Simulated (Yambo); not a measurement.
System: zincblende GaSb, space group F-43m, 2 atoms in the primitive cell, cell squeezed; cubic a = 5.863 Å. Starting point: PBEsol, PseudoDojo 0.4.1 SR PBEsol standard, no spin polarisation, no spin-orbit coupling, 4×4×4 k mesh, 1088 eV cutoff, fixed occupations (Yambo 5.3.0). Many-body step: G0W0 with frequency dependence of W plasmon pole, bands in the response 114, bands in the self-energy 114, cutoff of the response matrix 6 Ry and cutoff of exchange and Vxc 80 Ry.

In PBEsol the smallest gap over these k points is 0.63 eV, with direct gaps of 0.92 eV at Γ and 2.01 eV at L.

> What does G0W0 give?

Over the k points that were corrected, the smallest gap goes from 0.63 eV in PBEsol (Γ to L) to 1.39 eV in G0W0 (Γ to L), a change of +0.76 eV (+119 %). Counted from the valence top, the lowest empty level moves by +0.78 eV at Γ and +0.76 eV at L: a spread of 0.02 eV on a mean of 0.77 eV, so one scissor shift describes this level well. Only two empty levels a point were corrected, so a higher one could drop under them. The top filled level also moves against the valence top, by −0.15 eV at L. The quasiparticle weight (renormalisation factor) lies between 0.80 and 0.81 for the top filled and first empty levels.

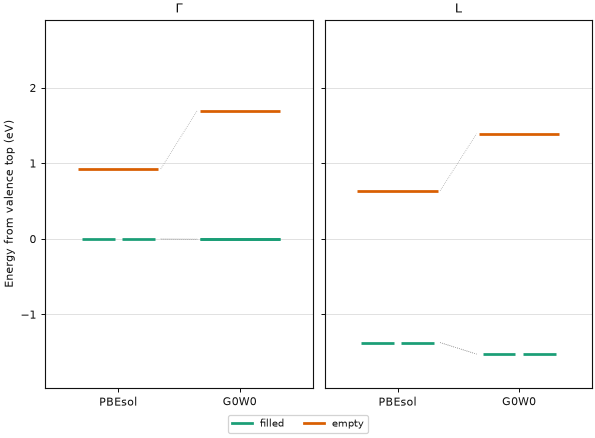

Levels at Γ and L in PBEsol and in G0W0, each set counted from its own valence top. Only the states that were corrected are drawn, so degenerate partners can be missing.

```
k point  PBEsol direct gap (eV)  G0W0 direct gap (eV)
      Γ                    0.92                  1.70
      L                    2.01                  2.92
```

The k mesh is coarse (spacing up to 0.46 Å⁻¹), so the values aren't converged. The potentials hold a filled d shell without the s and p states of that shell, which can shift GW gaps by tenths of an eV, either way. Spin-orbit coupling is left out, which matters for Sb. Bands, cutoffs and mesh are finite, so these values aren't at the basis limit.

The Yambo run behind this (2 atoms in its input) took 4.4 min of wall time on one thread of Intel Xeon Platinum 8259CL (Skylake/Cascade Lake). The host was shared with other jobs. The ground-state run before it isn't counted.
